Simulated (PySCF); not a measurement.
**GW calculation, with input and output: CH₆AlS (charge −1)**

CH₆AlS, charge −1, SMILES C[S][AlH3-], computed with G0W0 (PBE0)/def2-SVP, RKS (PySCF 2.14.0).

The geometry comes from this level: GFN2-xTB.

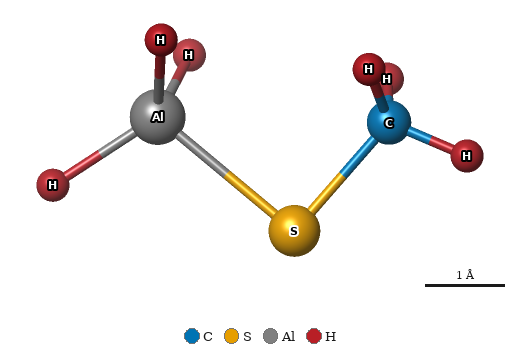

The input geometry (ball-and-stick view, seen on its broad side). Sticks mark near contacts. Bond lengths as drawn: Al–H 1.59 to 1.61 Å, Al–S 2.28 Å, C–H 1.09 Å and C–S 1.82 Å.

**Input (calc.py)**
```python
# C[S][AlH3-]
from pyscf import gto, dft, gw

mol = gto.M(
    atom='''
C     -0.660000     0.956480    -0.900820
S     -0.559840    -0.859280    -1.052010
Al     0.652850    -1.017430     0.872960
H     -1.228640     1.333640    -1.747740
H      0.341270     1.382580    -0.906790
H     -1.158630     1.221550     0.029420
H      1.950680    -0.110980     0.599770
H      0.959420    -2.556860     1.121770
H     -0.297110    -0.349690     1.983430
''',
    max_memory=1860,
    charge=-1,
    verbose=4,
    basis='def2-svp',
)

ks = dft.RKS(mol)
ks.xc = 'pbe0'
ks.conv_tol = 1e-08
ks.grids.level = 4
ks.kernel()

energy = ks.e_tot
print('E(%s) = %.9f' % ('PBE0', energy))

nocc = mol.nelec[0]
orbs = list(range(max(0, nocc - 2), min(mol.nao, nocc + 2)))
mygw = gw.GW(ks, freq_int='ac')
mygw.orbs = orbs
mygw.kernel()
print('orbital   mean field (eV)   quasiparticle (eV)')
for p in orbs:
    print('%4d %12.4f %12.4f' % (p + 1, ks.mo_energy[p] * 27.211386, mygw.mo_energy[p] * 27.211386))
```

Machine: 1 thread of Intel Xeon @ 2.50GHz (Skylake/Cascade Lake), 189 GiB of memory available, shared host.

Command:
```bash
OMP_NUM_THREADS=1 python calc.py
```

**Log**
```
PySCF version 2.14.0

[INPUT] num. atoms = 9
[INPUT] num. electrons = 42
[INPUT] charge = -1
[INPUT] spin (= nelec alpha-beta = 2S) = 0
[INPUT] symmetry False subgroup None
[INPUT] Mole.unit = angstrom
[INPUT] Symbol           X                Y                Z      unit          X                Y                Z       unit  Magmom
[INPUT]  1 C     -0.660000000000   0.956480000000  -0.900820000000 AA   -1.247219242213   1.807485243624  -1.702303087531 Bohr   0.0
[INPUT]  2 S     -0.559840000000  -0.859280000000  -1.052010000000 AA   -1.057944273577  -1.623803864316  -1.988010780304 Bohr   0.0
[INPUT]  3 Al     0.652850000000  -1.017430000000   0.872960000000 AA    1.233707700422  -1.922664050916   1.649655317700 Bohr   0.0
[INPUT]  4 H     -1.228640000000   1.333640000000  -1.747740000000 AA   -2.321793105686   2.520214348765  -3.302749936947 Bohr   0.0
[INPUT]  5 H      0.341270000000   1.382580000000  -0.906790000000 AA    0.644906834530   2.612697545301  -1.713584752494 Bohr   0.0
[INPUT]  6 H     -1.158630000000   1.221550000000   0.029420000000 AA   -2.189493379705   2.308394947462   0.055595742585 Bohr   0.0
[INPUT]  7 H      1.950680000000  -0.110980000000   0.599770000000 AA    3.686250956667  -0.209721805304   1.133401037730 Bohr   0.0
[INPUT]  8 H      0.959420000000  -2.556860000000   1.121770000000 AA    1.813041038430  -4.831765138855   2.119838074753 Bohr   0.0
[INPUT]  9 H     -0.297110000000  -0.349690000000   1.983430000000 AA   -0.561456528870  -0.660818328499   3.748139487246 Bohr   0.0

nuclear repulsion = 142.188267651138
number of shells = 40
number of NR pGTOs = 138
number of NR cGTOs = 80
basis = def2-svp
ecp = {}

******** <class 'pyscf.dft.rks.RKS'> ********
method = RKS
initial guess = minao
damping factor = 0
level_shift factor = 0
DIIS = <class 'pyscf.scf.diis.CDIIS'>
diis_start_cycle = 1
diis_space = 8
diis_damp = 0
SCF conv_tol = 1e-08
SCF conv_tol_grad = None
SCF max_cycles = 50
direct_scf = True
direct_scf_tol = 1e-13
XC library pyscf.dft.libxc version 7.0.0
    S. Lehtola, C. Steigemann, M. J.T. Oliveira, and M. A.L. Marques.,  SoftwareX 7, 1–5 (2018)
XC functionals = pbe0
radial grids:
    Treutler-Ahlrichs [JCP 102, 346 (1995); DOI:10.1063/1.469408] (M4) radial grids

becke partition: Becke, JCP 88, 2547 (1988); DOI:10.1063/1.454033
pruning grids: <function nwchem_prune>
grids dens level: 4
symmetrized grids: False
atomic radii adjust function: <function treutler_atomic_radii_adjust>
small_rho_cutoff = 0
Set gradient conv threshold to 0.0001
Initial guess from minao.
tot grids = 180240
init E= -681.623114540579
  HOMO = -0.279910544043097  LUMO = -0.0193144266635881  gap/eV = 7.09118
cycle= 1 E= -681.819904758582  delta_E= -0.197  |g|= 0.296  |ddm|= 2.69
  HOMO = 0.019501026245885  LUMO = 0.226776011105093  gap/eV = 5.64024
cycle= 2 E= -681.839864997087  delta_E= -0.02  |g|= 0.227  |ddm|= 1.05
  HOMO = -0.0429587612128377  LUMO = 0.212558734833488  gap/eV = 6.95299
cycle= 3 E= -681.85565811889  delta_E= -0.0158  |g|= 0.0249  |ddm|= 0.442
  HOMO = -0.0419996037483017  LUMO = 0.210440660895708  gap/eV = 6.86925
cycle= 4 E= -681.855861897437  delta_E= -0.000204  |g|= 0.00831  |ddm|= 0.0509
  HOMO = -0.0426418038852572  LUMO = 0.210671927761191  gap/eV = 6.89302
cycle= 5 E= -681.855885536611  delta_E= -2.36e-05  |g|= 0.00225  |ddm|= 0.0151
  HOMO = -0.042825757616165  LUMO = 0.210713492744999  gap/eV = 6.89915
cycle= 6 E= -681.855887006376  delta_E= -1.47e-06  |g|= 0.000769  |ddm|= 0.00328
  HOMO = -0.0427836197802969  LUMO = 0.210693523819887  gap/eV = 6.89746
cycle= 7 E= -681.855887159509  delta_E= -1.53e-07  |g|= 0.000169  |ddm|= 0.000876
  HOMO = -0.0427784056850746  LUMO = 0.210699490567108  gap/eV = 6.89748
cycle= 8 E= -681.855887167661  delta_E= -8.15e-09  |g|= 2.65e-05  |ddm|= 0.000221
  HOMO = -0.0427732661335618  LUMO = 0.210698726957996  gap/eV = 6.89732
```

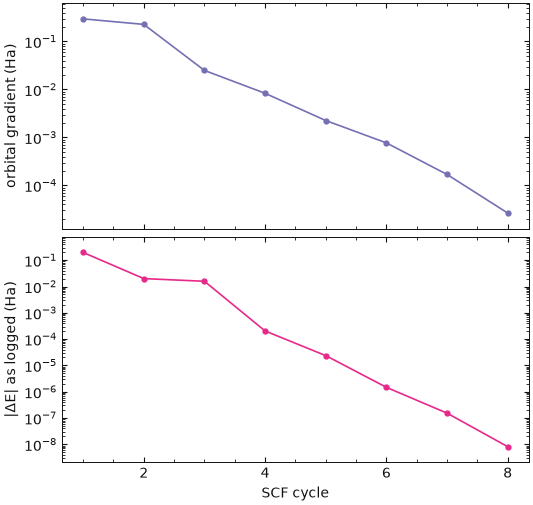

Convergence of the self-consistent field: orbital gradient and size of the energy change against the SCF cycle. The residual falls at every step.

```
Extra cycle  E= -681.855887167737  delta_E= -7.64e-11  |g|= 2.34e-05  |ddm|= 8.6e-05
converged SCF energy = -681.855887167737
E(PBE0) = -681.855887168

******** <class 'pyscf.gw.gw_ac.GWAC'> ********
method = GWAC
GW nocc = 21, nvir = 59
frozen orbitals = None
off-diagonal self-energy = False
GW density matrix = False
density-fitting for exchange = False
outcore for self-energy= False
broadening parameter = 5.000e-03
number of grids = 100
analytic continuation method = pade
imaginary frequency cutoff = 5.0
Pade points = 18
Pade step ratio = 0.667
use perturbative linearized QP eqn = False
QPE max iter = 100
QPE tolerance = 1.0e-06

Starting get_sigma_diag main loop with 100 frequency points.
   0    1    2    3    4    5    6    7    8    9   10   11
  12   13   14   15   16   17   18   19   20   21   22   23
  24   25   26   27   28   29   30   31   32   33   34   35
  36   37   38   39   40   41   42   43   44   45   46   47
  48   49   50   51   52   53   54   55   56   57   58   59
  60   61   62   63   64   65   66   67   68   69   70   71
  72   73   74   75   76   77   78   79   80   81   82   83
  84   85   86   87   88   89   90   91   92   93   94   95
  96   97   98   99
Finished get_sigma_diag main loop.

WARN: GW QP energies may not be sorted from min to max

orbital   mean field (eV)   quasiparticle (eV)
  20      -2.3144      -4.0391
  21      -1.1639      -2.9248
  22       5.7334       7.9200
  23       6.0452       8.3240
```

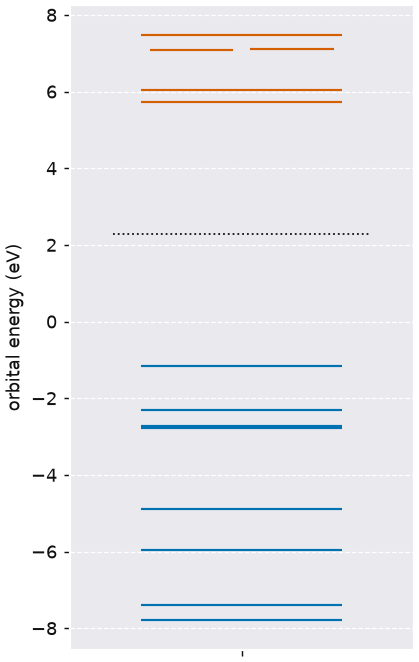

Orbital energies near the frontier; the dotted line parts filled from empty levels, and levels within 0.02 eV of each other stand side by side. Highest filled −1.16 eV, lowest empty 5.73 eV, 6.89 eV apart.

**Results in brief**

| quantity | value |
| --- | --- |
| outcome | converged |
| total energy | −681.855887 hartree |
| basis functions | 80 |
| HOMO | −1.16 eV |
| LUMO | 5.73 eV |
| wall time | 25 s |
| peak memory | 0.43 GiB |

**Notes**

Also noted for this run: dipole of an ion depends on the origin.
